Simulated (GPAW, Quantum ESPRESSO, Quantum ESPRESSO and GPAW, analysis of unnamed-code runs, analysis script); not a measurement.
## Do two programs agree on Y_Al in AlN (P6_3mc)? (Quantum ESPRESSO and GPAW)

How far apart do two plane-wave programs put the levels and formation energies of Y_Al in AlN (P6_3mc)? Both take a cell of 72 host atoms with 1 Al taken out and 1 Y put in.

Program: Quantum ESPRESSO and GPAW. Level of theory: two programs on one cell. Results are calculated unless marked as measured.

### 1. Set-up

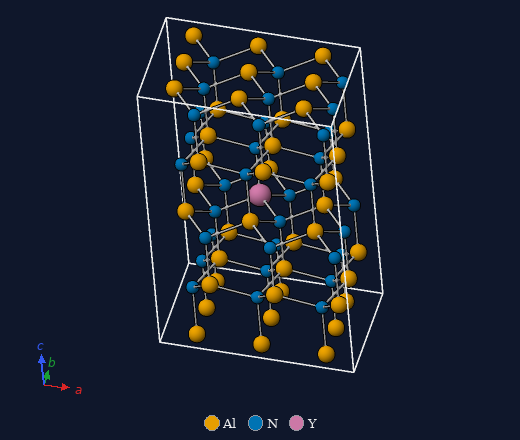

The cell as given, slightly off an axis (aluminium orange, nitrogen blue, yttrium pink). Some periodic images of atoms are drawn too.

The cell holds 72 atoms: 35 Al, 36 N and 1 Y. Its edges and angles: a = 9.345 Å, b = 9.345 Å, c = 9.978 Å, α = 90.0°, β = 90.0°, γ = 120.0°. It derives from AlN (space group P6_3mc). Nearest the centre at fractional (0.444, 0.556, 0.500): Y34 at 0.00 Å, N11 at 1.89 Å, N43 at 1.89 Å, N35 at 1.89 Å, N40 at 1.90 Å, Al9 at 3.08 Å, Al13 at 3.08 Å, Al41 at 3.08 Å.

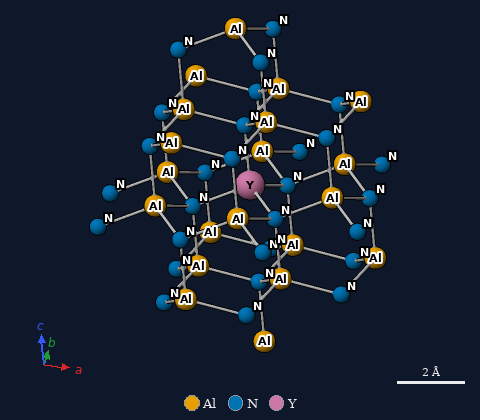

The atoms within 5 Å of the centre.

As a file:

```xyz
72
Lattice="9.3450 0.0000 0.0000 -4.6725 8.0930 0.0000 0.0000 0.0000 9.9778" Properties=species:S:1:pos:R:3 pbc="T T T"
Al    1.5575    0.8992    2.4901
Al    0.0000    1.7984    4.9845
N     1.5575    0.8992    4.3946
N     0.0000    1.7984    1.9002
Al    1.5575    0.8992    7.4790
Al    0.0000    1.7984    9.9734
N     1.5575    0.8992    9.3835
N     0.0000    1.7984    6.8891
Al    0.0000    3.5969    2.4901
Al   -1.5575    4.4961    4.9845
N     0.0000    3.5969    4.3946
N    -1.5575    4.4961    1.9002
Al    0.0000    3.5969    7.4790
Al   -1.5575    4.4961    9.9734
N     0.0000    3.5969    9.3835
N    -1.5575    4.4961    6.8891
Al   -1.5575    6.2945    2.4901
Al   -3.1150    7.1938    4.9845
N    -1.5575    6.2945    4.3946
N    -3.1150    7.1938    1.9002
Al   -1.5575    6.2945    7.4790
Al   -3.1150    7.1938    9.9734
N    -1.5575    6.2945    9.3835
N    -3.1150    7.1938    6.8891
Al    4.6725    0.8992    2.4901
Al    3.1150    1.7984    4.9845
N     4.6725    0.8992    4.3946
N     3.1150    1.7984    1.9002
Al    4.6725    0.8992    7.4790
Al    3.1150    1.7984    9.9734
N     4.6725    0.8992    9.3835
N     3.1150    1.7984    6.8891
Al    3.1150    3.5969    2.4901
Y     1.5575    4.4961    4.9845
N     3.1150    3.5969    4.3946
N     1.5575    4.4961    1.9002
Al    3.1150    3.5969    7.4790
Al    1.5575    4.4961    9.9734
N     3.1150    3.5969    9.3835
N     1.5575    4.4961    6.8891
Al    1.5575    6.2945    2.4901
Al    0.0000    7.1938    4.9845
N     1.5575    6.2945    4.3946
N     0.0000    7.1938    1.9002
Al    1.5575    6.2945    7.4790
Al    0.0000    7.1938    9.9734
N     1.5575    6.2945    9.3835
N     0.0000    7.1938    6.8891
Al    7.7875    0.8992    2.4901
Al    6.2300    1.7984    4.9845
N     7.7875    0.8992    4.3946
N     6.2300    1.7984    1.9002
Al    7.7875    0.8992    7.4790
Al    6.2300    1.7984    9.9734
N     7.7875    0.8992    9.3835
N     6.2300    1.7984    6.8891
Al    6.2300    3.5969    2.4901
Al    4.6725    4.4961    4.9845
N     6.2300    3.5969    4.3946
N     4.6725    4.4961    1.9002
Al    6.2300    3.5969    7.4790
Al    4.6725    4.4961    9.9734
N     6.2300    3.5969    9.3835
N     4.6725    4.4961    6.8891
Al    4.6725    6.2945    2.4901
Al    3.1150    7.1938    4.9845
N     4.6725    6.2945    4.3946
N     3.1150    7.1938    1.9002
Al    4.6725    6.2945    7.4790
Al    3.1150    7.1938    9.9734
N     4.6725    6.2945    9.3835
N     3.1150    7.1938    6.8891
```

Known beforehand: the electronic dielectric constant, (4.51, 4.51, 4.73) along x, y and z, and the static one, (8.19, 8.19, 9.69) along x, y and z, from a response run on this crystal (DFPT, PBEsol, ph.x of Quantum ESPRESSO) at that run's own cell.

The cell's shortest repeat is 9.3 Å.

### 2. Quantum ESPRESSO: the charge states

Each charge needs its own total energy at its own relaxed structure. The first state starts from small random displacements of the atoms near the defect, and the others from the structure of a charge already relaxed. A uniform background keeps charged cells neutral.

Method: Quantum ESPRESSO plane-wave DFT, PBEsol, GBRV 1.5 PBEsol potentials. One state in full; the table below says how the others differ.

pw.in

```
&CONTROL
  calculation = 'relax'
  prefix = 'pwscf'
  outdir = './tmp'
  pseudo_dir = './pseudo'
  tprnfor = .true.
  disk_io = 'low'
  nstep = 70
  forc_conv_thr = 0.00097
  etot_conv_thr = 0.0001
/
&SYSTEM
  ibrav = 0
  nat = 72
  ntyp = 3
  ecutwfc = 40
  ecutrho = 324
  nbnd = 153
  occupations = 'fixed'
  nspin = 2
  starting_magnetization(1) = 0.1667
  starting_magnetization(2) = 0.1
  starting_magnetization(3) = 0.0455
  tot_magnetization = 1
  tot_charge = -1
  nosym = .true.
/
&ELECTRONS
  conv_thr = 7d-08
  electron_maxstep = 100
  mixing_beta = 0.3
/
&IONS
  ion_dynamics = 'bfgs'
/
ATOMIC_SPECIES
Al    26.9815 al_pbesol_v1.uspp.F.UPF
N     14.0070 n_pbesol_v1.2.uspp.F.UPF
Y     88.9058 y_pbesol_v1.4.uspp.F.UPF
CELL_PARAMETERS angstrom
   9.3449669907   -0.0000000009    0.0000000000
  -4.6724836458    8.0929788935    0.0000000000
   0.0000000000    0.0000000000    9.9778323650
ATOMIC_POSITIONS crystal
Al     0.2221128081    0.1109215620    0.2495281979
Al     0.1056577698    0.2188237136    0.4991014900
[... 6 atom lines left out ...]
Al     0.2154929898    0.4413044851    0.2440012896
[... 1 atom line left out ...]
N      0.1929152577    0.4303076695    0.4302231686
[... 1 atom line left out ...]
Al     0.2193259978    0.4430483145    0.7572083813
[... 20 atom lines left out ...]
Y      0.4447043451    0.5550493378    0.4958920432
N      0.5699120123    0.4298689000    0.4300801799
N      0.4448055186    0.5554590557    0.1959012401
Al     0.5568560589    0.4429888479    0.7573474952
[... 2 atom lines left out ...]
N      0.4445540002    0.5553474988    0.7149269712
Al     0.5588762805    0.7847195113    0.2440555581
[... 1 atom line left out ...]
N      0.5694564595    0.8069866030    0.4303630962
[... 1 atom line left out ...]
Al     0.5567783807    0.7806191390    0.7572432132
[... 20 atom lines left out ...]
Al     0.7809175211    0.8941155282    0.4991420085
[... 5 atom lines left out ...]
N      0.7767485409    0.8881265798    0.6906899632
K_POINTS crystal
1
0.25 0.25 0.25 1.0
```

pp_potential.in

```
&INPUTPP
  prefix = 'pwscf'
  outdir = './tmp'
  filplot = 'potential.dat'
  plot_num = 11
/
&PLOT
  nfile = 1
  filepp(1) = 'potential.dat'
  iflag = 3
  output_format = 6
  fileout = 'potential.cube'
/
```

Run with:

```console
$ OMP_NUM_THREADS=1 mpirun -n 4 pw.x -in pw.in > pw.out
$ OMP_NUM_THREADS=1 mpirun -n 4 pp.x -in pp_potential.in > pp_potential.out
```

What it wrote:

```text
[shortened: banners, details of potentials and solvers, and blank lines are left out]
     Message from routine setup:
     the system is metallic, specify occupations
     one sub-group per band group will be used
     scalapack distributed-memory algorithm (size of sub-group:  2*  2 procs)
     bravais-lattice index     =            0
     lattice parameter (alat)  =      17.6594  a.u.
     unit-cell volume          =    5092.3587 (a.u.)^3
     number of atoms/cell      =           72
     number of atomic types    =            3
     number of electrons       =       297.00 (up: 149.00, down: 148.00)
     number of Kohn-Sham states=          153
     kinetic-energy cutoff     =      40.0000  Ry
     charge density cutoff     =     324.0000  Ry
     scf convergence threshold =      7.0E-08
     mixing beta               =       0.3000
     number of iterations used =            8  plain     mixing
     energy convergence thresh.=      1.0E-04
[...]
k = 0.2500 0.4330 0.2341 ( 21770 PWs)   bands (ev):
   -31.4140 -12.1127 -12.0161 -11.8371  -7.6555  -7.3565  -7.2819  -7.1626
[...]
highest occupied, lowest unoccupied level (ev):    11.5689   12.1557
!    total energy              =   -1056.06316492 Ry
     estimated scf accuracy    <          5.8E-10 Ry
[...]
total magnetization       =     1.00 Bohr mag/cell
     absolute magnetization    =     1.06 Bohr mag/cell
     convergence has been achieved in   7 iterations
     Forces acting on atoms (cartesian axes, Ry/au):
     atom    1 type  1   force =     0.00018067    0.00020337   -0.00013495
[...]
Total force =     0.002568     Total SCF correction =     0.000052
[...]
bfgs converged in  21 scf cycles and  20 bfgs steps
[...]
End of BFGS Geometry Optimization
     Final energy             =   -1056.0631649180 Ry
[...]
ATOMIC_POSITIONS (crystal)
Al               0.2220623042        0.1106829993        0.2500032214
[...]
JOB DONE.
```

The job ended after 33 min (4 MPI ranks of Arm Neoverse V2, shared host; peak memory 2.4 GiB; 2.2 h of CPU time).

The runs, on 4 MPI ranks of Arm Neoverse V2, shared host:

| charge | moment held (μB) | k-points | occupations | outcome | force calls | largest force component (eV/Å) | time |
| --- | --- | --- | --- | --- | --- | --- | --- |
| 0 | no spin | one point at (¼, ¼, ¼) | fixed | converged | 11 | 0.018 | 8.1 min |
| −1 | 1 | one point at (¼, ¼, ¼) | fixed | converged | 21 | 0.017 | 33 min |
| +1 | 1 | one point at (¼, ¼, ¼) | fixed | converged | 14 | 0.021 | 24 min |

### 3. GPAW: the charge states

Each charge needs its own total energy at its own relaxed structure. GPAW starts from the structures that Quantum ESPRESSO relaxed in the same cell. A uniform background keeps charged cells neutral.

Method: GPAW plane-wave PAW DFT, PBEsol. One state in full; the table below says how the others differ.

run.py

```python
import numpy as np
from ase.io import read, write
from ase.parallel import parprint, world
from gpaw import GPAW, PW
from gpaw import setup_paths
from ase.optimize import BFGS

setup_paths.insert(0, '.')
atoms = read('POSCAR')
magmoms = np.zeros(len(atoms))
magmoms[[33, 42, 10, 34, 39]] = 1 / 5
atoms.set_initial_magnetic_moments(magmoms)
calc = GPAW(mode=PW(550),
            xc='PBEsol',
            kpts=[[0.25, 0.25, 0.25]],
            charge=-1,
            occupations={'name': 'fermi-dirac', 'width': 0.001, 'fixmagmom': True},
            nbands=157,
            convergence={'density': 1e-05, 'forces': 0.001},
            maxiter=150,
            symmetry='off',
            txt='gpaw.txt')
atoms.calc = calc
opt = BFGS(atoms, trajectory='relax.traj', logfile='-')
done = opt.run(fmax=0.025, steps=80)
parprint('Converged:', done)
energy = atoms.get_potential_energy()
forces = atoms.get_forces()
parprint(f'Energy: {energy:.6f} eV, largest force {np.linalg.norm(forces, axis=1).max():.4f} eV/A')
calc.write('gs.gpw')
write('final.xyz', atoms)
parprint('Moments:', atoms.get_magnetic_moments().round(3))
for s in range(calc.get_number_of_spins()):
    parprint('Levels (eV), spin', s, calc.get_eigenvalues(kpt=0, spin=s)[-16:].round(3))
field = calc.get_electrostatic_potential()
if world.rank == 0:
    np.save('potential.npy', field)
field = calc.get_pseudo_density()
if world.rank == 0:
    np.save('density.npy', field)
field = calc.get_pseudo_density(spin=0) - calc.get_pseudo_density(spin=1)
if world.rank == 0:
    np.save('spin.npy', field)
```

POSCAR

```
Al N  Al N  Al N  Al N  Al N  Al N  Al N  Al N  Al Y  N  Al N  Al N  Al N  Al N  Al N  Al N  Al N  Al N  Al N 
 1.0000000000000000
     9.3449669903622752   -0.0000000007526565    0.0000000000000000
    -4.6724836453524281    8.0929788937138198    0.0000000000000000
    -0.0000000000000000   -0.0000000000000000    9.9778323648025804
 Al  N   Al  N   Al  N   Al  N   Al  N   Al  N   Al  N   Al  N   Al  Y   N   Al  N   Al  N   Al  N   Al  N   Al  N   Al  N   Al  N   Al  N   Al  N  
   2   2   2   2   2   2   2   2   2   2   2   2   2   2   2   2   1   1   2   2   2   2   2   2   2   2   2   2   2   2   2   2   2   2   2   2   2
Direct
  0.2220623041804421  0.1106829992916960  0.2500032213644878
  0.1040501289057017  0.2179220818678264  0.4998209190026017
[... 6 atom lines left out ...]
  0.2140579940628030  0.4406171502024966  0.2457770506998458
[... 1 atom line left out ...]
  0.1884086944851606  0.4282155802109101  0.4309209081764591
[... 14 atom lines left out ...]
  0.4455133026233823  0.2196824838447901  0.4989171429770926
[... 7 atom lines left out ...]
  0.4488634542356299  0.5586228063161217  0.4932455329408262
  0.5674159442561885  0.4259541355877312  0.4253411961444443
  0.4433994107039084  0.5549532422447624  0.1946524890809738
  0.5581078963713624  0.4452828539258827  0.7561018851766488
[... 2 atom lines left out ...]
  0.4425596222863181  0.5539140614448063  0.7172594079352400
[... 2 atom lines left out ...]
  0.5681995059554075  0.8106677067673894  0.4248582436117220
[... 1 atom line left out ...]
  0.5588010957685957  0.7788333915880927  0.7555494458908439
[... 12 atom lines left out ...]
  0.7741987426571729  0.5603520169958465  0.5024819777211760
[... 7 atom lines left out ...]
  0.7740275190518124  0.8809770143429219  0.5029553198290365
[... 5 atom lines left out ...]
  0.7809553756543449  0.8916818791970408  0.6958955345813830
```

Run with:

```console
$ gpaw-setup -f PBEsol Al N Y
$ OMP_NUM_THREADS=1 mpirun -n 4 gpaw python run.py > stdout
```

What it wrote:

```text
[shortened: banners, details of potentials and solvers, and blank lines are left out]
Input parameters:
  mode=PW(ecut=550.0),
  charge=-1,
  convergence={'density': 1e-05, 'forces': 0.001},
  kpts=KPoints(kpts=array([[0.25, 0.25, 0.25]])),
  maxiter=150,
  nbands=157,
  occupations=Occupations(name='fermi-dirac', width=0.001, fixmagmom=True),
  symmetry=Symmetry(point_group=False, time_reversal=False),
  xc=XC(name='PBEsol')
Atoms  # Å, Bohr magnetons
|    | symbol |         x |        y |        z |    initial magnetic moments |
|  0 |     Al |  1.558000 | 0.895755 | 2.494490 | ( 0.0000,  0.0000,  0.0000) |
[...]
Unit cell  # Å
| periodic |         x |         y |        z |  lengths |     angles |
|      yes |  9.344967 | -0.000000 | 0.000000 | 9.344967 |  90.000000 |
|      yes | -4.672484 |  8.092979 | 0.000000 | 9.344967 |  90.000000 |
|      yes | -0.000000 | -0.000000 | 9.977832 | 9.977832 | 120.000001 |
[...]
|  0.00555 |  0.00550 | -0.00178 |  # Al   0
[...]
SCF iterations
|iter     | |      energy | eigst |  dens |force |  magmom |
[...]
Converged in 7 steps
[...]
Energy contributions relative to reference atoms: (reference = -375826.832393)
Energy contributions:
  Kinetic:         636.386550
  Coulomb:        -515.549718
  Zero:             -2.247692
  External:          0.000000
  Xc:             -659.080778
  Entropy:          -0.000000
[...]
Free energy:    -540.491637
  Extrapolated:   -540.491637
[...]
Total magnetic moment: (0.000000, 0.000000, 1.000002)
Local magnetic moments
|        x |        y |         z |
| 0.000000 | 0.000000 |  0.000559 |  # Al   0
[...]
Fermi levels: 10.712, 9.780
[...]
| band index |      eig [eV] | occ [0-1] |      eig [eV] | occ [0-1] |
|          0 |       -32.542 |     1.000 |       -32.459 |     1.000 |
[...]
Gap: 0.589 eV
[...]
Forces  # eV/Ang
|        x |        y |        z |
|  0.00155 | -0.00058 |  0.00270 |  # Al   0
[key lines of the parts left out:]
dipole moment: (-3.337377, -4.025241, 78.994388)  # |e|*Ang
```

The runs, on 4 MPI ranks of Arm Neoverse V2, shared host:

| charge | moment held (μB) | k-points | occupations | outcome | force calls | largest force component (eV/Å) |
| --- | --- | --- | --- | --- | --- | --- |
| 0 | no spin | one point at (¼, ¼, ¼) | 0.001 eV wide | converged | 3 | 0.014 |
| −1 | 1 | one point at (¼, ¼, ¼) | 0.001 eV wide | converged | 4 | 0.024 |
| +1 | 1 | one point at (¼, ¼, ¼) | 0.001 eV wide | converged | 3 | 0.015 |

### 4. Corrections

A charged cell interacts with its periodic copies and the background. The energy of a point charge, screened by the host's static dielectric constant, removes the leading part. The potential at far atoms (Gaussian weight of 0.7 Å), less the host's and less the model's, gives a shift, which enters times the charge. Each program has its own host run, band edges and elemental references.

Quantum ESPRESSO, by state, in eV:

| charge | moment (μB) | energy over the host, electrons at the valence top | point-charge term | shift at far sites | its spread | correction |
| --- | --- | --- | --- | --- | --- | --- |
| 0 | 0 | -1168.47 | 0.000 | 0.218 | 0.046 | 0.000 |
| −1 | 1 | -1163.61 | 0.261 | 0.267 | 0.078 | -0.006 |
| +1 | 1 | -1168.78 | 0.261 | 0.183 | 0.062 | 0.444 |

GPAW, by state, in eV:

| charge | moment (μB) | energy over the host, electrons at the valence top | point-charge term | shift at far sites | its spread | correction |
| --- | --- | --- | --- | --- | --- | --- |
| 0 | 0 | 0.455 | 0.000 | 0.097 | 0.049 | 0.000 |
| −1 | 1 | 5.184 | 0.261 | 0.146 | 0.080 | 0.115 |
| +1 | 1 | 0.259 | 0.261 | 0.061 | 0.063 | 0.322 |

### 5. Side by side

Gap and levels in eV, each from its own valence top; in brackets without the correction:

| program | gap | (+1/0) | (0/−1) |
| --- | --- | --- | --- |
| Quantum ESPRESSO | 4.075 | -0.134 (0.310) | 4.854 (4.861) |
| GPAW | 4.046 | -0.126 (0.196) | 4.845 (4.729) |

Formation energies in eV, Fermi level at the valence top, the exchanged atoms taken from or given to their elements:

| charge | Quantum ESPRESSO | GPAW | difference |
| --- | --- | --- | --- |
| +1 | 1.632 | 1.555 | -0.077 |
| 0 | 1.498 | 1.429 | -0.069 |
| −1 | 6.353 | 6.274 | -0.079 |

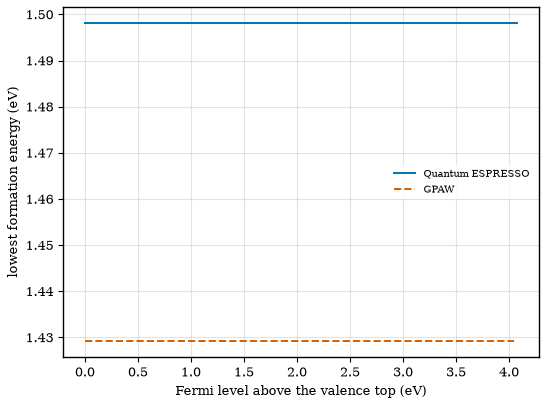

Lowest formation energy against the Fermi level, by program.

### 6. Results

```json
{
  "difference in the gap": "0.029 eV",
  "largest difference in a level": "0.009 eV",
  "largest difference in a formation energy": "0.079 eV"
}
```

**Reading.** The corrected levels differ by at most 0.009 eV, at (0/−1), the gaps by 0.029 eV and the formation energies by 0.079 eV. Quantum ESPRESSO gives no stable level inside the gap between charges −1 and +1 (the lowest state changes at (+1/0) -0.13 and (0/−1) 4.85 eV), in a gap of 4.08 eV. GPAW gives no stable level inside the gap between charges −1 and +1 (the lowest state changes at (+1/0) -0.13 and (0/−1) 4.84 eV), in a gap of 4.05 eV. From the first structures the second relaxations gained at most 0.002 eV. Uncorrected, the levels differ by up to 0.13 eV, since the programs set the zero of the potential differently; the shift at far sites takes that out. The remarks that follow take the numbers of Quantum ESPRESSO. Of the steps between neighbouring charges, (+1/0) (-0.13 eV) and (0/−1) (4.85 eV) lie outside the gap. Where such a step puts a carrier into a host band, it costs more at these k-points than at the band edge (no band-filling term is applied), and its value means little; where the carrier stays bound, the too small gap or a large relaxation puts the step outside. At this k-point the host supercell misses the unit cell's energy on a dense mesh by 0.016 eV an atom, so the levels may move on a mesh. At charge +1 the lowest empty level stands within 0.1 eV of the host's valence top or under it, so that hole isn't clearly bound. Under N-rich conditions the lowest formation energy of the charges run is negative for Fermi levels from 0.00 to 4.08 eV. The foreign element is taken from its own standard phase; compounds that it forms with the host's elements would lower its chemical potential, for oxides and fluorides by several eV, and raise these energies as much. Where the chemical potentials rest on the N2 molecule, as in the limit rich in that element, it is taken at 0 K, with no correction of the binding and no zero-point energy. Core time for the states listed: 4.4 h with Quantum ESPRESSO, the first from displaced ideal sites and the others chained to it, on shared hosts. Agreement tests the programs, not the model: both share the functional, the cell, the sampling and the correction. What this leaves open: one k-point off the zone centre stands for the whole zone; PBEsol makes the gap too small and tends to spread out bound carriers.

[Logs are printed without paths, hosts, clocks, repeated set-up lines and the standing remarks that a program may print on its own settings, such as how far it seeks lower states.]

[Hosts, paths, dates, database ids (printed as entryN), source tags and the programs' standing remarks are cut or masked in the printed files.]

[Where a table of states has a column of steps, it counts the stored structures, which are thinned; the runs took as many ionic steps or more.]

[For some hosts the program warned that the k-mesh of the response run may be too coarse for force constants and the static dielectric constant; such warnings are not shown here.]

[This study's Quantum ESPRESSO runs used version 7.5.]
